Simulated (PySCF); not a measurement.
# revPBE/def2-TZVPP run of CH3F (fluoromethane)

What is the energy change on altering one bond length of CH3F (fluoromethane) at revPBE/def2-TZVPP? 

The results are computed with PySCF 2.14.0.

1 further run of the same task is left out (set aside as unsound or not needed).

**Experimental background.**

From NIST CCCBDB, for the gas: dipole moment 1.85 D.

The results are compared with them further down.

## Step 1: The molecule

CH3F: 5 atoms, total charge 0, spin state singlet. As SMILES, `CF`. The shape is that of a PBE0-D4/def2-TZVP optimisation.

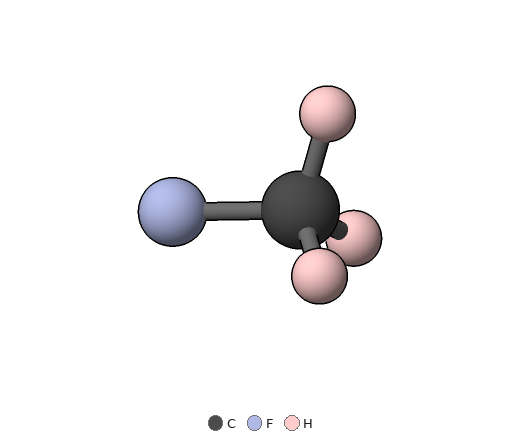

The structure, seen from a chosen angle (carbon dark grey, fluorine light blue, hydrogen pink).

## Step 2: The energy at revPBE/def2-TZVPP

calc.py reads:

```python
# CF
from pyscf import gto, dft

mol = gto.M(
    atom=[
    ('C', (-0.050700, 0.032900, 0.007800)),
    ('F', (1.094100, -0.710500, -0.168600)),
    ('H', (-0.918700, -0.626900, -0.058000)),
    ('H', (-0.104800, 0.796000, -0.772000)),
    ('H', (-0.019800, 0.508500, 0.990700)),
],
    basis='def2-tzvpp',
    verbose=3,
    max_memory=1860,
)

calc0 = dft.RKS(mol, xc='revpbe')
calc0.grids.level = 5
calc0.conv_tol = 1e-10
calc0.kernel()
if not calc0.converged:
    calc0 = calc0.newton().run(calc0.mo_coeff, calc0.mo_occ)

energy = calc0.e_tot
print('Final energy', energy)
```

Started as:

```sh
$ OMP_NUM_THREADS=1 python calc.py
```

Log:

```text
converged SCF energy = -139.756132456551
Final energy -139.75613245655097
```

Run time: 15 s. Hardware: 1 thread of Arm Neoverse N1, shared host; peak memory 0.51 GiB.

## Step 3: The distorted shape

run.py reads:

```python
from pyscf import gto, dft

mol = gto.M(
    atom=[
    ('C', (-0.034471, -0.196017, 0.241726)),
    ('F', (1.110329, -0.939417, 0.065326)),
    ('H', (-0.902471, -0.855817, 0.175926)),
    ('H', (-0.104800, 0.796000, -0.772000)),
    ('H', (-0.003571, 0.279583, 1.224626)),
],
    spin=0,
    max_memory=1860,
    basis='def2-tzvpp',
    verbose=4,
)

myscf = dft.RKS(mol, xc='revpbe')
myscf.grids.level = 5
myscf.conv_tol = 1e-10
myscf.kernel()
if not myscf.converged:
    myscf = myscf.newton().run(myscf.mo_coeff, myscf.mo_occ)

energy = myscf.e_tot
print('Final energy', energy)
```

Started as:

```sh
$ OMP_NUM_THREADS=1 python run.py
```

Log:

```text
PySCF version 2.14.0

[INPUT] num. atoms = 5
[INPUT] num. electrons = 18
[INPUT] charge = 0
[INPUT] spin (= nelec alpha-beta = 2S) = 0
[INPUT] symmetry False subgroup None
[INPUT] Mole.unit = angstrom
[INPUT] Symbol           X                Y                Z      unit          X                Y                Z       unit  Magmom
[INPUT]  1 C     -0.034471000000  -0.196017000000   0.241726000000 AA   -0.065140749240  -0.370418445759   0.456795937187 Bohr   0.0
[INPUT]  2 F      1.110329000000  -0.939417000000   0.065326000000 AA    2.098217718162  -1.775240846761   0.123448248813 Bohr   0.0
[INPUT]  3 H     -0.902471000000  -0.855817000000   0.175926000000 AA   -1.705423025362  -1.617259742747   0.332451958190 Bohr   0.0
[INPUT]  4 H     -0.104800000000   0.796000000000  -0.772000000000 AA   -0.198043297854   1.504221995154  -1.458868568164 Bohr   0.0
[INPUT]  5 H     -0.003571000000   0.279583000000   1.224626000000 AA   -0.006748211991   0.528335299084   2.314207745022 Bohr   0.0

nuclear repulsion = 36.4314376722543
number of shells = 40
number of NR pGTOs = 140
number of NR cGTOs = 104
basis = def2-tzvpp
ecp = {}

******** <class 'pyscf.dft.rks.RKS'> ********
method = RKS
initial guess = minao
damping factor = 0
level_shift factor = 0
DIIS = <class 'pyscf.scf.diis.CDIIS'>
diis_start_cycle = 1
diis_space = 8
diis_damp = 0
SCF conv_tol = 1e-10
SCF conv_tol_grad = None
SCF max_cycles = 50
direct_scf = True
direct_scf_tol = 1e-13
XC library pyscf.dft.libxc version 7.0.0
    S. Lehtola, C. Steigemann, M. J.T. Oliveira, and M. A.L. Marques.,  SoftwareX 7, 1–5 (2018)
XC functionals = revpbe
    Y. Zhang and W. Yang.,  Phys. Rev. Lett. 80, 890 (1998)
    J. P. Perdew, K. Burke, and M. Ernzerhof.,  Phys. Rev. Lett. 77, 3865 (1996)
    J. P. Perdew, K. Burke, and M. Ernzerhof.,  Phys. Rev. Lett. 78, 1396 (1997)
radial grids:
    Treutler-Ahlrichs [JCP 102, 346 (1995); DOI:10.1063/1.469408] (M4) radial grids

becke partition: Becke, JCP 88, 2547 (1988); DOI:10.1063/1.454033
pruning grids: <function nwchem_prune>
grids dens level: 5
symmetrized grids: False
atomic radii adjust function: <function treutler_atomic_radii_adjust>
small_rho_cutoff = 0
Set gradient conv threshold to 1e-05
Initial guess from minao.
tot grids = 157480
init E= -139.64164503154
  HOMO = -0.326164589579651  LUMO = -0.019862238968841  gap/eV = 8.33491
cycle= 1 E= -139.691661015918  delta_E= -0.05  |g|= 0.442  |ddm|=  1.4
  HOMO = -0.193700266133561  LUMO = -0.00237655857743846  gap/eV = 5.20618
cycle= 2 E= -139.588770935723  delta_E= 0.103  |g|= 0.925  |ddm|= 0.845
  HOMO = -0.277358999917804  LUMO = -0.00147459272704253  gap/eV = 7.50720
cycle= 3 E= -139.722815808575  delta_E= -0.134  |g|= 0.0544  |ddm|= 0.588
  HOMO = -0.281440068862667  LUMO = -0.00745058439805746  gap/eV = 7.45563
cycle= 4 E= -139.723140378546  delta_E= -0.000325  |g|= 0.0356  |ddm|= 0.0456
  HOMO = -0.279398461069896  LUMO = -0.00564587638507064  gap/eV = 7.44919
cycle= 5 E= -139.723454216292  delta_E= -0.000314  |g|= 0.00829  |ddm|= 0.0266
  HOMO = -0.27992495033767  LUMO = -0.00584030167306793  gap/eV = 7.45822
cycle= 6 E= -139.723470853632  delta_E= -1.66e-05  |g|= 0.000457  |ddm|= 0.00546
  HOMO = -0.279892061928976  LUMO = -0.00579053787769723  gap/eV = 7.45868
cycle= 7 E= -139.72347089863  delta_E= -4.5e-08  |g|= 5.21e-05  |ddm|= 0.000404
  HOMO = -0.279904880755739  LUMO = -0.00580215296789177  gap/eV = 7.45872
cycle= 8 E= -139.723470899638  delta_E= -1.01e-09  |g|= 1.89e-05  |ddm|= 9.57e-05
  HOMO = -0.279903291711542  LUMO = -0.0058001444124578  gap/eV = 7.45873
cycle= 9 E= -139.723470899794  delta_E= -1.56e-10  |g|= 2.65e-06  |ddm|= 2.74e-05
  HOMO = -0.279903406925934  LUMO = -0.00580033542492231  gap/eV = 7.45872
cycle= 10 E= -139.723470899796  delta_E= -1.71e-12  |g|= 3.28e-07  |ddm|= 2.17e-06
  HOMO = -0.279903346191737  LUMO = -0.00580031277606707  gap/eV = 7.45872
Extra cycle  E= -139.723470899795  delta_E= 7.96e-13  |g|= 3.2e-07  |ddm|= 5.14e-07
converged SCF energy = -139.723470899795
Final energy -139.7234708997953
```

It took 16 s on 1 thread of Arm Neoverse N1, shared host; peak memory 0.51 GiB.

## Step 4: Results

At revPBE/def2-TZVPP:

| quantity | value |
| --- | --- |
| first shape: total energy | -139.75613 Eh |
| first shape: dipole moment | 1.64 D |
| first shape: HOMO energy | -7.90 eV |
| first shape: LUMO energy | 0.88 eV |
| first shape: HOMO–LUMO gap | 8.78 eV |
| distorted shape: total energy | -139.72347 Eh |
| distorted shape: dipole moment | 1.48 D |
| distorted shape: HOMO energy | -7.62 eV |
| distorted shape: LUMO energy | -0.16 eV |
| distorted shape: HOMO–LUMO gap | 7.46 eV |
| energy change with the C1–H4 bond stretched from 1.092 to 1.420 Å | 0.889 eV |

With the C1–H4 bond stretched from 1.092 to 1.420 Å the energy rises by 0.89 eV (20.5 kcal/mol). The first shape isn't relaxed at this level, so the change isn't measured from a minimum. Mulliken charges (first shape) run from -0.22 on F2 to +0.08 on H3. The measured dipole moment is 1.85 D (NIST CCCBDB); the computed value is 0.21 D (11 %) too low.
